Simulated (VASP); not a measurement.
# A VASP study of VN (Uakitite) (PBE + D3(BJ) + U): structure first, properties next, part 6 of 10

Wanted: the relaxed cell of VN (Uakitite) and its properties. Left out of this account: 1 further run (relaxation: it shows nothing beyond the runs told). The start is a cell from a database of measured crystal structures.

VASP 6.6.1, plane waves and PAW; the level of theory is named at each step.

Still holding for the runs below: The magnetic order is the lowest of the few collinear ones that converged above; longer or canted patterns were not tried. The cell is doubled for it, so bands and modes from the zone boundary of the chemical cell fold onto Γ and the labels are those of the larger cell.

So far, gap on the k-mesh (eV): step 3 (magnetic order: antiferromagnetic, q = (0, 0, 1/2)) 0.466; step 6 (full relaxation (PBE + D3(BJ) + U)) 0.868; step 7 (second relaxation) 0.873. The relaxed cell has a = 3.021, c = 7.321 Å (conventional setting).

**8. Density, ELF and potential (PBE + D3(BJ) + U)**

Level of this step: PBE with D3(BJ), DFT+U (V d 4 eV), spin-polarised from an antiferromagnetic start; plane waves and PAW (V_sv, N) (VASP).

A single point on the relaxed cell gives a clean self-consistent state, with density, ELF and potential written out.

The input, INCAR:

```
SYSTEM = VN
PREC = Accurate
ENCUT = 520
EDIFF = 1E-06
NELM = 100
ISMEAR = 0
SIGMA = 0.05
LREAL = .FALSE.
ALGO = Normal
GGA = PE
IVDW = 12
NBANDS = 26
ISPIN = 2
MAGMOM = 1.76 -1.76 0 0
LDAU = .TRUE.
LDAUTYPE = 2
LDAUL = 2 -1
LDAUU = 4 0
LDAUJ = 0 0
LDAUPRINT = 1
LASPH = .TRUE.
LMAXMIX = 4
LORBIT = 11
LWAVE = .FALSE.
LCHARG = .TRUE.
ISIF = 2
LELF = .TRUE.
LVHAR = .TRUE.
```

The input, POSCAR:

```
VN
1.0
    0.0000000000      2.1362288935      2.1362288935
    2.1362288935      0.0000000000      2.1362288935
    4.2420564755      4.2420564755      0.0304013115
V N
2 2
Direct
    0.0000000000      0.0000000000      0.0000000000
    0.0000000000      0.0000000000      0.5000000000
    0.5000000000      0.5000000000      0.2500000000
    0.5000000000      0.5000000000      0.7500000000
```

The input, KPOINTS:

```
Automatic mesh
0
Gamma
9 9 9
0 0 0
```

Potentials, in the order of the species: V_sv and N (PBE family, release 64).

Command:

```
$ mpirun -np 4 vasp_std
```

Log:

```text
[banner, memory and clock lines left out]
running    4 mpi-ranks, on    1 nodes
 distrk:  each k-point on    4 cores,    1 groups
 distr:  one band on    1 cores,    4 groups

 POSCAR found type information on POSCAR V N
 POSCAR found :  2 types and       4 ions
 LDA part: xc-table for (Slater+PW92), standard interpolation
|                                                                             |
|           W    W    AA    RRRRR   N    N  II  N    N   GGGG   !!!           |
|           W    W   A  A   R    R  NN   N  II  NN   N  G    G  !!!           |
|           W    W  A    A  R    R  N N  N  II  N N  N  G       !!!           |
|           W WW W  AAAAAA  RRRRR   N  N N  II  N  N N  G  GGG   !            |
|           WW  WW  A    A  R   R   N   NN  II  N   NN  G    G                |
|           W    W  A    A  R    R  N    N  II  N    N   GGGG   !!!           |
|                                                                             |
|     The number of bands has been changed from the values supplied in        |
|     The orbitals not found in the WAVECAR file will be initialized with     |
|     random numbers, which is usually adequate. For correlated               |
|     calculations, however, you should redo the groundstate calculation.     |
|     I found NBANDS = 26. Now, NBANDS = 28.                                  |
|                                                                             |

 POSCAR, INCAR and KPOINTS ok, starting setup
 FFT: planning ... GRIDC
 FFT: planning ... GRID_SOFT
 FFT: planning ... GRID
 WAVECAR not read
 entering main loop
       N       E                     dE             d eps       ncg     rms          rms(c)
DAV:   1     0.431034530183E+03    0.43103E+03   -0.19707E+04  9536   0.145E+03
DAV:   2    -0.123082680877E+02   -0.44334E+03   -0.42393E+03  9756   0.465E+02
DAV:   3    -0.410373432722E+02   -0.28729E+02   -0.28093E+02 10936   0.122E+02
DAV:   4    -0.415939648616E+02   -0.55662E+00   -0.55516E+00 10228   0.173E+01
DAV:   5    -0.415990273532E+02   -0.50625E-02   -0.50614E-02 10616   0.173E+00    0.354E+01
DAV:   6    -0.326151075440E+02    0.89839E+01   -0.61467E+01 11444   0.671E+01    0.174E+01
DAV:   7    -0.314983418688E+02    0.11168E+01   -0.17630E+01 10008   0.373E+01    0.115E+01
DAV:   8    -0.315692513468E+02   -0.70909E-01   -0.21911E+00 10400   0.936E+00    0.492E+00
DAV:   9    -0.319513516873E+02   -0.38210E+00   -0.29474E+00 11292   0.597E+00    0.255E+00
DAV:  10    -0.320988726751E+02   -0.14752E+00   -0.20433E-01 11576   0.349E+00    0.146E+00
DAV:  11    -0.321704198923E+02   -0.71547E-01   -0.75966E-02 10488   0.163E+00    0.852E-01
DAV:  12    -0.321837447274E+02   -0.13325E-01   -0.25493E-02 10608   0.983E-01    0.342E-01
DAV:  13    -0.321875727893E+02   -0.38281E-02   -0.50216E-03 10644   0.481E-01    0.250E-01
DAV:  14    -0.321888816994E+02   -0.13089E-02   -0.50770E-03 10852   0.340E-01    0.117E-01
DAV:  15    -0.321891893097E+02   -0.30761E-03   -0.75338E-04 10268   0.227E-01    0.910E-02
DAV:  16    -0.321892457415E+02   -0.56432E-04   -0.30031E-04 10440   0.135E-01    0.263E-02
DAV:  17    -0.321892604596E+02   -0.14718E-04   -0.51120E-05 10224   0.471E-02    0.138E-02
DAV:  18    -0.321892618831E+02   -0.14235E-05   -0.91472E-06  8568   0.166E-02    0.686E-03
DAV:  19    -0.321892622743E+02   -0.39124E-06   -0.11936E-06  5344   0.933E-03
   1 F= -.33848940E+02 E0= -.33848940E+02  d E =-.507212E-32  mag=    -0.0000
```

Elapsed: 85 s, on 4 MPI ranks of AMD EPYC 7R43, shared host; peak memory 0.6 GiB; 5.6 min of CPU time.

From OUTCAR (step 8):

```text
   k-points           NKPTS =     85   k-points in BZ     NKDIM =     85   number of bands    NBANDS=     28

   ENCUT  =  520.0 eV  38.22 Ry    6.18 a.u.   5.62  5.62 11.15*2*pi/ulx,y,z

   NELECT =      36.0000    total number of electrons

atom =   1  type =  1  l = 2

 onsite density matrix

spin component  1

  0.6233  0.2452 -0.0511  0.2452 -0.0000
  0.2452  0.6233 -0.0256 -0.2452  0.0443
 -0.0511 -0.0256  0.2558 -0.0256  0.0000
  0.2452 -0.2452 -0.0256  0.6233 -0.0443
 -0.0000  0.0443  0.0000 -0.0443  0.2558

spin component  2

  0.0667 -0.0020  0.0048 -0.0020 -0.0000
 -0.0020  0.0667  0.0024  0.0020 -0.0042
  0.0048  0.0024  0.1971  0.0024  0.0000
 -0.0020  0.0020  0.0024  0.0667  0.0042
 -0.0000 -0.0042  0.0000  0.0042  0.1971

 occupancies and eigenvectors

  o =  0.0645  v =  0.0000  0.0000  0.0000  0.0000  0.0000 -0.8118 -0.3369  0.0442 -0.4749  0.0043      0.0000  0.0000  0.0000  0.0000  0.0000  0.0000  0.0000  0.0000  0.0000  0.0000
  o =  0.0645  v =  0.0000  0.0000  0.0000  0.0000  0.0000  0.0797  0.7429 -0.0043 -0.6632  0.0442      0.0000  0.0000  0.0000  0.0000  0.0000  0.0000  0.0000  0.0000  0.0000  0.0000
  o =  0.0707  v =  0.0000  0.0000  0.0000  0.0000  0.0000  0.5774 -0.5774  0.0000 -0.5774 -0.0000      0.0000  0.0000  0.0000  0.0000  0.0000  0.0000  0.0000  0.0000  0.0000  0.0000
  o =  0.1329  v = -0.5774  0.5774  0.0000  0.5774 -0.0000  0.0000  0.0000  0.0000  0.0000  0.0000      0.0000  0.0000  0.0000  0.0000  0.0000  0.0000  0.0000  0.0000  0.0000  0.0000
  o =  0.1974  v =  0.0000  0.0000  0.0000  0.0000  0.0000  0.0017  0.0323  0.0478 -0.0305 -0.9979      0.0000  0.0000  0.0000  0.0000  0.0000  0.0000  0.0000  0.0000  0.0000  0.0000
  o =  0.1974  v =  0.0000  0.0000  0.0000  0.0000  0.0000 -0.0363 -0.0166 -0.9979 -0.0196 -0.0478      0.0000  0.0000  0.0000  0.0000  0.0000  0.0000  0.0000  0.0000  0.0000  0.0000
  o =  0.2495  v = -0.0001 -0.0712 -0.0007  0.0712  0.9949  0.0000  0.0000  0.0000  0.0000  0.0000      0.0000  0.0000  0.0000  0.0000  0.0000  0.0000  0.0000  0.0000  0.0000  0.0000
  o =  0.2495  v = -0.0822 -0.0411 -0.9949 -0.0412 -0.0007  0.0000  0.0000  0.0000  0.0000  0.0000      0.0000  0.0000  0.0000  0.0000  0.0000  0.0000  0.0000  0.0000  0.0000  0.0000
  o =  0.8748  v = -0.6866 -0.7193  0.0851  0.0328 -0.0538  0.0000  0.0000  0.0000  0.0000  0.0000      0.0000  0.0000  0.0000  0.0000  0.0000  0.0000  0.0000  0.0000  0.0000  0.0000
  o =  0.8748  v =  0.4342 -0.3775 -0.0538  0.8117 -0.0851  0.0000  0.0000  0.0000  0.0000  0.0000      0.0000  0.0000  0.0000  0.0000  0.0000  0.0000  0.0000  0.0000  0.0000  0.0000

atom =   2  type =  1  l = 2

 onsite density matrix

spin component  1

  0.0667 -0.0020  0.0048 -0.0020  0.0000
 -0.0020  0.0667  0.0024  0.0020 -0.0042
  0.0048  0.0024  0.1971  0.0024  0.0000
 -0.0020  0.0020  0.0024  0.0667  0.0042
  0.0000 -0.0042  0.0000  0.0042  0.1971

spin component  2

  0.6233  0.2452 -0.0511  0.2452  0.0000
  0.2452  0.6233 -0.0256 -0.2452  0.0443
 -0.0511 -0.0256  0.2558 -0.0256 -0.0000
  0.2452 -0.2452 -0.0256  0.6233 -0.0443
  0.0000  0.0443 -0.0000 -0.0443  0.2558

 occupancies and eigenvectors

  o =  0.0645  v = -0.7432 -0.0804  0.0405 -0.6627  0.0183  0.0000  0.0000  0.0000  0.0000  0.0000      0.0000  0.0000  0.0000  0.0000  0.0000  0.0000  0.0000  0.0000  0.0000  0.0000
  o =  0.0645  v =  0.3362  0.8117 -0.0183 -0.4755  0.0405  0.0000  0.0000  0.0000  0.0000  0.0000      0.0000  0.0000  0.0000  0.0000  0.0000  0.0000  0.0000  0.0000  0.0000  0.0000
  o =  0.0707  v = -0.5774  0.5774 -0.0000  0.5774  0.0000  0.0000  0.0000  0.0000  0.0000  0.0000      0.0000  0.0000  0.0000  0.0000  0.0000  0.0000  0.0000  0.0000  0.0000  0.0000
  o =  0.1329  v =  0.0000  0.0000  0.0000  0.0000  0.0000  0.5774 -0.5774  0.0000 -0.5774 -0.0000      0.0000  0.0000  0.0000  0.0000  0.0000  0.0000  0.0000  0.0000  0.0000  0.0000
  o =  0.1974  v =  0.0000 -0.0314 -0.0000  0.0314  0.9990  0.0000  0.0000  0.0000  0.0000  0.0000      0.0000  0.0000  0.0000  0.0000  0.0000  0.0000  0.0000  0.0000  0.0000  0.0000
  o =  0.1974  v =  0.0363  0.0181  0.9990  0.0181  0.0000  0.0000  0.0000  0.0000  0.0000  0.0000      0.0000  0.0000  0.0000  0.0000  0.0000  0.0000  0.0000  0.0000  0.0000  0.0000
  o =  0.2495  v =  0.0000  0.0000  0.0000  0.0000  0.0000  0.0005 -0.0709  0.0064  0.0715  0.9949      0.0000  0.0000  0.0000  0.0000  0.0000  0.0000  0.0000  0.0000  0.0000  0.0000
  o =  0.2495  v =  0.0000  0.0000  0.0000  0.0000  0.0000  0.0822  0.0416  0.9949  0.0406 -0.0064      0.0000  0.0000  0.0000  0.0000  0.0000  0.0000  0.0000  0.0000  0.0000  0.0000
  o =  0.8748  v =  0.0000  0.0000  0.0000  0.0000  0.0000  0.7832  0.2049 -0.0971  0.5783 -0.0267      0.0000  0.0000  0.0000  0.0000  0.0000  0.0000  0.0000  0.0000  0.0000  0.0000
  o =  0.8748  v =  0.0000  0.0000  0.0000  0.0000  0.0000  0.2156  0.7861 -0.0267 -0.5705  0.0971      0.0000  0.0000  0.0000  0.0000  0.0000  0.0000  0.0000  0.0000  0.0000  0.0000

 E-fermi :   9.9633

 spin component 1
 k-point     1 :       0.0000    0.0000    0.0000
  band No.  band energies     occupation
    ...
     14       7.6878      1.00000
     15       7.6881      1.00000
     16       8.9433      1.00000
     17       8.9433      1.00000
     18       9.0243      1.00000
     19      10.4302      0.00000
     20      11.2836      0.00000
     21      11.2839      0.00000
     22      13.1881      0.00000
     23      13.2399      0.00000
    ...

 k-point     2 :       0.1111    0.0000   -0.0000
  band No.  band energies     occupation
    ...
     14       7.0862      1.00000
     15       7.4125      1.00000
     16       8.2612      1.00000
     17       8.6894      1.00000
     18       8.7076      1.00000
     19      10.6863      0.00000
     20      12.0193      0.00000
     21      12.1222      0.00000
     22      12.8195      0.00000
     23      13.2607      0.00000
    ...

 Edisp (eV)   -1.65968

  Total       0.00471     0.00471     0.00471    -0.00210     0.00210     0.00210
  in kB       0.19567     0.19567     0.19567    -0.08713     0.08713     0.08713
  external pressure =        0.20 kB  Pullay stress =        0.00 kB

 POSITION                                       TOTAL-FORCE (eV/Angst)
 -----------------------------------------------------------------------------------
      0.00000      0.00000      0.00000         0.000000     -0.000000     -0.000000
      2.12103      2.12103      0.01520        -0.000000     -0.000000      0.000000
      2.12863      2.12863      2.14383        -0.000000     -0.000000     -0.000000
      4.24966      4.24966      2.15903         0.000000      0.000000      0.000000
 -----------------------------------------------------------------------------------
    total drift:                                0.000000     -0.000000     -0.000000

  FREE ENERGIE OF THE ION-ELECTRON SYSTEM (eV)
  ---------------------------------------------------
  free  energy   TOTEN  =       -33.8489399246 eV

  energy  without entropy=      -33.8489399246  energy(sigma->0) =      -33.84893992

 magnetization (x)
# of ion       s       p       d       tot
------------------------------------------
    1        0.017   0.021   1.781   1.819
    2       -0.017  -0.021  -1.781  -1.819
    3        0.000   0.000   0.000   0.000
    4        0.000   0.000   0.000   0.000
--------------------------------------------------
tot          0.000   0.000   0.000   0.000

[... 4 parts as in an earlier step ...]

[... 11 further parts left out ...]
```

With spin, VASP writes an ELF for each channel.

This step gave:

- SCF cycles: 19
- bands: 28
- Fermi energy: 9.963 eV
- pressure: 0.01957 GPa
- gap on the k-mesh: 0.8731 eV

Valence electrons inside each PAW sphere by angular momentum. Sphere charges, by row:

| atom | s (e) | p (e) | d (e) | tot (e) |
| --- | --- | --- | --- | --- |
| V1 | 2.231 | 6.246 | 2.948 | 11.43 |
| V2 | 2.231 | 6.246 | 2.948 | 11.43 |
| N3 | 1.234 | 2.524 | 0 | 3.758 |
| N4 | 1.234 | 2.524 | 0 | 3.758 |

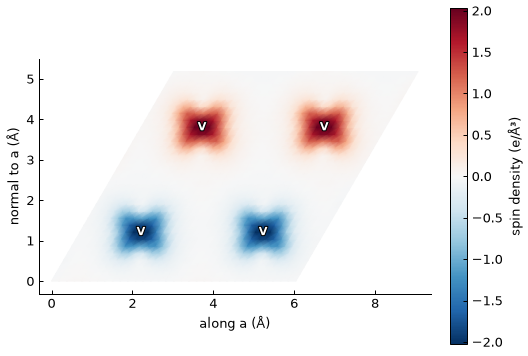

Spin density in the ac plane at fractional y = 0.000, with atoms of V within 0.2 Å of it. The map starts off the cell's origin, so that atoms lie inside it.

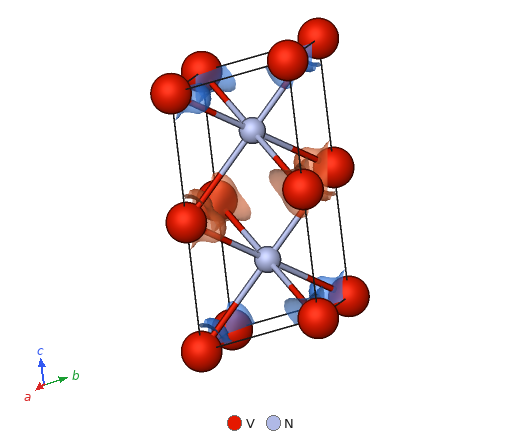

Surfaces of spin density = ±0.62 e/Å³, which hold about 50 % of the integral of its size. The two colours are the two signs. Bonds to atoms that aren't drawn are left out.

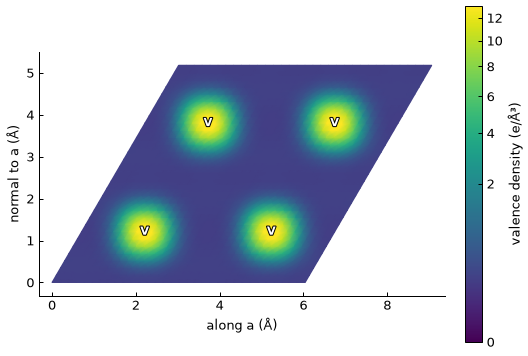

Valence density in the ac plane at fractional y = 0.000, with atoms of V within 0.2 Å of it. It is the smooth field of the valence electrons, not physical close to the nuclei. The map starts off the cell's origin, so that atoms lie inside it. The colour scale is stretched toward low values.

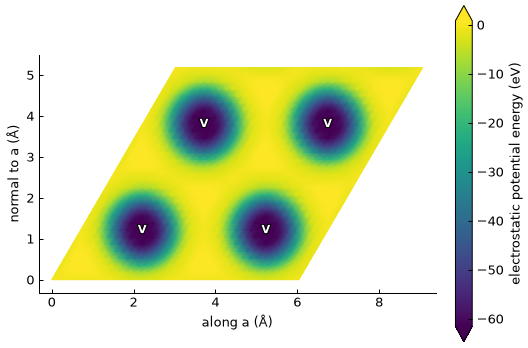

Electrostatic potential energy in the ac plane at fractional y = 0.000, with atoms of V within 0.2 Å of it. With pseudopotentials it is smooth inside the atoms' cores, unlike the true potential. The map starts off the cell's origin, so that atoms lie inside it.

In this run the pressure is 0.02 GPa, small enough to go on.

(Continued in part 7 of 10.)

[Lines on the potential files, build, host, timing and source positions are cut from VASP's logs without a mark.]

[Logs are printed without paths, hosts, clocks, repeated set-up lines and the standing remarks that a program may print on its own settings, such as how far it seeks lower states.]

[Hosts, paths, dates, database ids (printed as entryN), source tags and the programs' standing remarks are cut or masked in the printed files.]

[A measured line is paired with the nearest computed mode of its activity, which favours agreement.]

[In band tables of VASP the shares of atoms and orbitals are scaled to a sum of 1 inside the atoms' spheres.]
